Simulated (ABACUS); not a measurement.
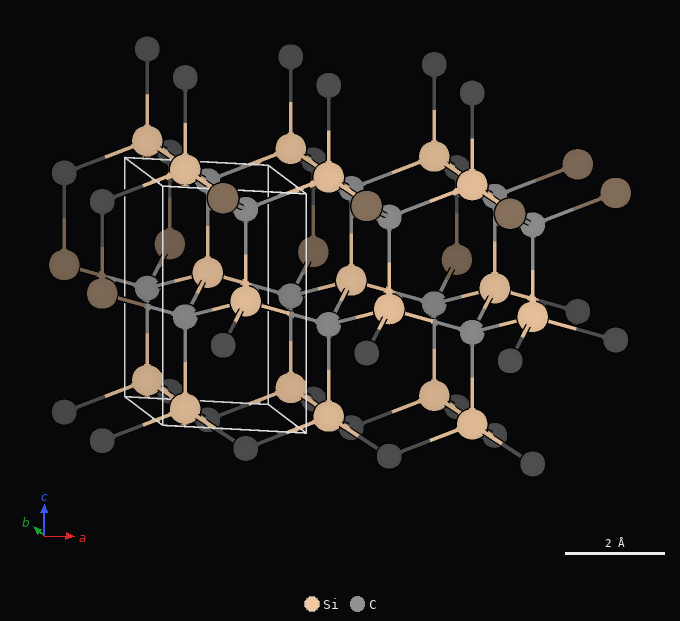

**Figure 1.** The structure as given in the input (ball-and-stick view of the cell of the calculation, repeated 3 × 2 × 1, seen slightly off an axis; neighbours outside the cell are drawn fainter).

# Run report: SiC, single-point calculation at one volume of an equation of state (part 1 of 2)

- system: SiC (4 atoms in the cell)
- method: Kohn-Sham DFT of a periodic cell, RPBE, PseudoDojo NC SR 0.4.1 PBE standard, no spin polarisation (ABACUS 3.10.1)

The structure derives from an entry of the Crystallography Open Database. It belongs to a series of runs on one base structure; here: volume scaled by 0.94.

The input
```python
"""ABACUS run from a structure file: ASE reads it, the script writes STRU, KPT and INPUT."""
import re
import subprocess
from ase.io import read
from ase.units import Bohr

atoms = read("POSCAR")
atoms = atoms[(-atoms.numbers).argsort(kind="stable")]  # ABACUS lists atoms element by element
pseudo = {'Si': 'Si.upf', 'C': 'C.upf'}
orbital = {}
magmoms = None
kmesh = [8, 8, 4]
params = {
    'suffix': 'SiC',
    'calculation': 'scf',
    'basis_type': 'pw',
    'pseudo_dir': './',
    'symmetry': 1,
    'dft_functional': 'GGA_X_RPBE+GGA_C_PBE',
    'ecutwfc': 82,
    'pseudo_rcut': 10,
    'nspin': 1,
    'nbands': 12,
    'ks_solver': 'dav',
    'smearing_method': 'fd',
    'smearing_sigma': 0.00367493,
    'scf_thr': 1e-08,
    'scf_nmax': 100,
    'mixing_type': 'broyden',
    'mixing_beta': 0.7,
    'cal_force': 1,
    'cal_stress': 1,
    'kpar': 4,
}

symbols = atoms.get_chemical_symbols()
elements = list(dict.fromkeys(symbols))
lines = ["ATOMIC_SPECIES"] + [f"{e} {atoms.get_masses()[symbols.index(e)]:.4f} {pseudo[e]}" for e in elements]
if orbital:
    lines += ["", "NUMERICAL_ORBITAL"] + [orbital[e] for e in elements]
lines += ["", "LATTICE_CONSTANT", f"{1 / Bohr:.10f}", "", "LATTICE_VECTORS"]
lines += [" ".join(f"{x:.10f}" for x in v) for v in atoms.cell]
lines += ["", "ATOMIC_POSITIONS", "Direct"]
for e in elements:
    lines += ["", e, "0.0", str(symbols.count(e))]
    for i, p in enumerate(atoms.get_scaled_positions(wrap=False)):
        if symbols[i] == e:
            mag = "" if magmoms is None else " mag " + " ".join(str(x) for x in (magmoms[i] if isinstance(magmoms[i], list) else [magmoms[i]]))
            lines.append(" ".join(f"{x:.10f}" for x in p) + " 1 1 1" + mag)
open("STRU", "w").write("\n".join(lines) + "\n")
open("KPT", "w").write("K_POINTS\n0\nGamma\n%d %d %d 0 0 0\n" % tuple(kmesh))
open("INPUT", "w").write("INPUT_PARAMETERS\n" + "".join(f"{k:<20s}{v}\n" for k, v in params.items()))

done = subprocess.run(['mpirun', '-np', '4', 'abacus'])
if done.returncode:
    raise SystemExit(done.returncode)
log = open("OUT.SiC/running_scf.log").read()
print("final energy (eV):", re.findall(r"FINAL_ETOT_IS (\S+)", log))
```

File POSCAR
```
SiC
1.0
    3.0132068704      0.0000000000      0.0000000000
   -1.5066034352      2.6095136966      0.0000000000
    0.0000000000      0.0000000000      4.9449506768
Si C
2 2
Direct
    0.6666666667      0.3333333333      0.5000000000
    0.3333333333      0.6666666667      0.0000000000
    0.6666666667      0.3333333333      0.8850000000
    0.3333333333      0.6666666667      0.3850000000
```

File INPUT
```
INPUT_PARAMETERS
suffix              SiC
calculation         scf
basis_type          pw
pseudo_dir          ./
symmetry            1
dft_functional      GGA_X_RPBE+GGA_C_PBE
ecutwfc             82
pseudo_rcut         10
nspin               1
nbands              12
ks_solver           dav
smearing_method     fd
smearing_sigma      0.00367493
scf_thr             1e-08
scf_nmax            100
mixing_type         broyden
mixing_beta         0.7
cal_force           1
cal_stress          1
kpar                4
```

File STRU
```
ATOMIC_SPECIES
Si 28.0850 Si.upf
C 12.0110 C.upf

LATTICE_CONSTANT
1.8897261258

LATTICE_VECTORS
3.0132068704 0.0000000000 0.0000000000
-1.5066034352 2.6095136966 0.0000000000
0.0000000000 0.0000000000 4.9449506768

ATOMIC_POSITIONS
Direct

Si
0.0
2
0.6666666667 0.3333333333 0.5000000000 1 1 1
0.3333333333 0.6666666667 0.0000000000 1 1 1

C
0.0
2
0.6666666667 0.3333333333 0.8850000000 1 1 1
0.3333333333 0.6666666667 0.3850000000 1 1 1
```

File KPT
```
K_POINTS
0
Gamma
8 8 4 0 0 0
```

Machine: 4 threads of Intel Xeon (Emerald Rapids), 16 GiB of memory available, shared host.

Launch command:
```bash
OMP_NUM_THREADS=1 python run_abacus.py > log
```

Output
```
ABACUS v3.10.1

               Atomic-orbital Based Ab-initio Computation at UStc

 ------------------------------------------------------------------------------------

 READING GENERAL INFORMATION
                           global_out_dir = OUT.SiC/
                           global_in_card = INPUT
                               pseudo_dir = ./
                              orbital_dir =
                                    DSIZE = 4
                                    GSIZE = 1

 READING UNITCELL INFORMATION
                                    ntype = 2
                  lattice constant (Bohr) = 1.88973
              lattice constant (Angstrom) = 1

 READING ATOM TYPE 1
                               atom label = Si
                      L=0, number of zeta = 1
                      L=1, number of zeta = 1
                      L=2, number of zeta = 1
             number of atom for this type = 2

 READING ATOM TYPE 2
                               atom label = C
                      L=0, number of zeta = 1
                      L=1, number of zeta = 1
                      L=2, number of zeta = 1
             number of atom for this type = 2

                        TOTAL ATOM NUMBER = 4
DIRECT COORDINATES
    atom                   x                   y                   z     mag                  vx                  vy                  vz
taud_Si1            0.6666666667        0.3333333333        0.5000000000  0.0000        0.0000000000        0.0000000000        0.0000000000
taud_Si2            0.3333333333        0.6666666667        0.0000000000  0.0000        0.0000000000        0.0000000000        0.0000000000
taud_C1            0.6666666667        0.3333333333        0.8850000000  0.0000        0.0000000000        0.0000000000        0.0000000000
taud_C2            0.3333333333        0.6666666667        0.3850000000  0.0000        0.0000000000        0.0000000000        0.0000000000

                          Volume (Bohr^3) = 262.39
                             Volume (A^3) = 38.8821

 Lattice vectors: (Cartesian coordinate: in unit of a_0)
             +3.01321                  +0                  +0
              -1.5066            +2.60951                  +0
                   +0                  +0            +4.94495
 Reciprocal vectors: (Cartesian coordinate: in unit of 2 pi/a_0)
            +0.331872           +0.191607                  -0
                   -0           +0.383213                  -0
                   +0                  -0           +0.202226
 The esolver type has been set to : ksdft_pw

                PAO radial cut off (Bohr) = 10

 Read in pseudopotential file is Si.upf
                     pseudopotential type = NC
          exchange-correlation functional = PBE
                 nonlocal core correction = 1
                        valence electrons = 4
                                     lmax = 2
                           number of zeta = 2
                     number of projectors = 6
                           L of projector = 0
                           L of projector = 0
                           L of projector = 1
                           L of projector = 1
                           L of projector = 2
                           L of projector = 2
 XC functional updated to : GGA_X_RPBE+GGA_C_PBE
          exchange-correlation functional = GGA_X_RPBE+GGA_C_PBE
                PAO radial cut off (Bohr) = 10

 Read in pseudopotential file is C.upf
                     pseudopotential type = NC
          exchange-correlation functional = PBE
                 nonlocal core correction = 1
                        valence electrons = 4
                                     lmax = 1
                           number of zeta = 2
                     number of projectors = 4
                           L of projector = 0
                           L of projector = 0
                           L of projector = 1
                           L of projector = 1
 XC functional updated to : GGA_X_RPBE+GGA_C_PBE
          exchange-correlation functional = GGA_X_RPBE+GGA_C_PBE
     initial pseudo atomic orbital number = 16

 SETUP THE ELECTRONS NUMBER
            electron number of element Si = 4
      total electron number of element Si = 8
             electron number of element C = 4
       total electron number of element C = 8
            AUTOSET number of electrons:  = 16
                           occupied bands = 8
                                   NBANDS = 12
                                   NLOCAL = 36

 SETUP THE PLANE WAVE BASIS
 energy cutoff for charge/potential (unit:Ry) = 328
            fft grid for charge/potential = [ 36, 36, 54 ]
                        fft grid division = [ 1, 1, 1 ]
        big fft grid for charge/potential = [ 36, 36, 54 ]
                                     nbxx = 69984
                                     nrxx = 69984

 SETUP PLANE WAVES FOR CHARGE/POTENTIAL
                    number of plane waves = 26333
                         number of sticks = 745

 PARALLEL PW FOR CHARGE/POTENTIAL
     PROC   COLUMNS(POT)             PW
        1            745          26333
 --------------- sum -------------------
        1            745          26333
                            number of |g| = 1293
                                  max |g| = 29.6679
                                  min |g| = 0

----------- Double Check Mixing Parameters Begin ------------
mixing_type: broyden
mixing_beta: 0.7
mixing_gg0: 1
mixing_gg0_min: 0.1
mixing_ndim: 8
----------- Double Check Mixing Parameters End ------------

 LATTICE VECTORS: (CARTESIAN COORDINATE: IN UNIT OF A0)
             +3.01321                  +0                  +0
              -1.5066            +2.60951                  +0
                   +0                  +0            +4.94495
                       right hand lattice = 1
                                   NORM_A = 3.01321
                                   NORM_B = 3.01321
                                   NORM_C = 4.94495
                           ALPHA (DEGREE) = 90
                           BETA  (DEGREE) = 90
                           GAMMA (DEGREE) = 120

 The lattice vectors have been changed (STRU_SIMPLE.cif)

(for optimal symmetric configuration:)
                             BRAVAIS TYPE = 4
                     BRAVAIS LATTICE NAME = 04. Hexagonal cell
                                    ibrav = 4
                                    IBRAV = 4
                                  BRAVAIS = HEXAGONAL CELL
                       LATTICE CONSTANT A = 3.01321
                                C/A RATIO = 1.64109
Original cell was already a primitive cell.
                        ROTATION MATRICES = 24
              PURE POINT GROUP OPERATIONS = 6
                   SPACE GROUP OPERATIONS = 12
                                       C2 = 0
                                       C3 = 2
                                       C4 = 0
                                       C6 = 0
                                       S1 = 3
                                       S3 = 0
                                       S4 = 0
                                       S6 = 0
                              POINT GROUP = C_3v
                                       C2 = 1
                                       C3 = 2
                                       C4 = 0
                                       C6 = 2
                                       S1 = 6
                                       S3 = 0
                                       S4 = 0
                                       S6 = 0
               POINT GROUP IN SPACE GROUP = C_6v

 SETUP K-POINTS
                                    nspin = 1
                   Input type of k points = Monkhorst-Pack(Gamma)
                                   nkstot = 256
                       right hand lattice = 1
(for reciprocal lattice: )
                             BRAVAIS TYPE = 4
                     BRAVAIS LATTICE NAME = 04. Hexagonal cell
                                    ibrav = 4
                       right hand lattice = 1
(for k-lattice: )
                             BRAVAIS TYPE = 4
                     BRAVAIS LATTICE NAME = 04. Hexagonal cell
                                    ibrav = 4
                       right hand lattice = 1
                        ROTATION MATRICES = 24
                               nkstot_ibz = 30
K-POINTS REDUCTION ACCORDING TO SYMMETRY
     IBZ    DIRECT_X    DIRECT_Y    DIRECT_Z  WEIGHT  ibz2bz
       1  0.00000000  0.00000000  0.00000000  0.0039       0
       2 -0.12500000  0.12500000  0.00000000  0.0234       1
       3 -0.25000000  0.25000000  0.00000000  0.0234       2
       4 -0.37500000  0.37500000  0.00000000  0.0234       3
       5  0.50000000  0.50000000  0.00000000  0.0117       4
       6 -0.12500000  0.25000000  0.00000000  0.0234       9
       7 -0.25000000  0.37500000  0.00000000  0.0469      10
       8  0.50000000  0.37500000  0.00000000  0.0469      11
       9  0.50000000  0.25000000  0.00000000  0.0234      18
      10  0.37500000  0.37500000  0.00000000  0.0234      19
      11  0.00000000  0.00000000  0.25000000  0.0078      64
      12 -0.12500000  0.12500000  0.25000000  0.0469      65
      13 -0.25000000  0.25000000  0.25000000  0.0469      66
      14 -0.37500000  0.37500000  0.25000000  0.0469      67
      15  0.50000000  0.50000000  0.25000000  0.0234      68
      16 -0.12500000  0.25000000  0.25000000  0.0469      73
      17 -0.25000000  0.37500000  0.25000000  0.0938      74
      18  0.50000000  0.37500000  0.25000000  0.0938      75
      19  0.50000000  0.25000000  0.25000000  0.0469      82
      20  0.37500000  0.37500000  0.25000000  0.0469      83
      21  0.00000000  0.00000000  0.50000000  0.0039     128
      22 -0.12500000  0.12500000  0.50000000  0.0234     129
      23 -0.25000000  0.25000000  0.50000000  0.0234     130
      24 -0.37500000  0.37500000  0.50000000  0.0234     131
      25  0.50000000  0.50000000  0.50000000  0.0117     132
      26 -0.12500000  0.25000000  0.50000000  0.0234     137
      27 -0.25000000  0.37500000  0.50000000  0.0469     138
      28  0.50000000  0.37500000  0.50000000  0.0469     139
      29  0.50000000  0.25000000  0.50000000  0.0234     146
      30  0.37500000  0.37500000  0.50000000  0.0234     147

                               nkstot now = 30
[... K-POINTS DIRECT COORDINATES: 30 rows ...]

           k-point number in this process = 8
       minimum distributed K point number = 7
[... stars of the k points ...]

[... K-POINTS CARTESIAN COORDINATES: 8 rows ...]

[... K-POINTS DIRECT COORDINATES: 8 rows ...]

 SETUP PLANE WAVES FOR WAVE FUNCTIONS
     energy cutoff for wavefunc (unit:Ry) = 82
              fft grid for wave functions = [ 36, 36, 54 ]
                    number of plane waves = 4633
                         number of sticks = 235

 PARALLEL PW FOR WAVE FUNCTIONS
     PROC   COLUMNS(POT)             PW
        1            235           4633
 --------------- sum -------------------
        1            235           4633
```
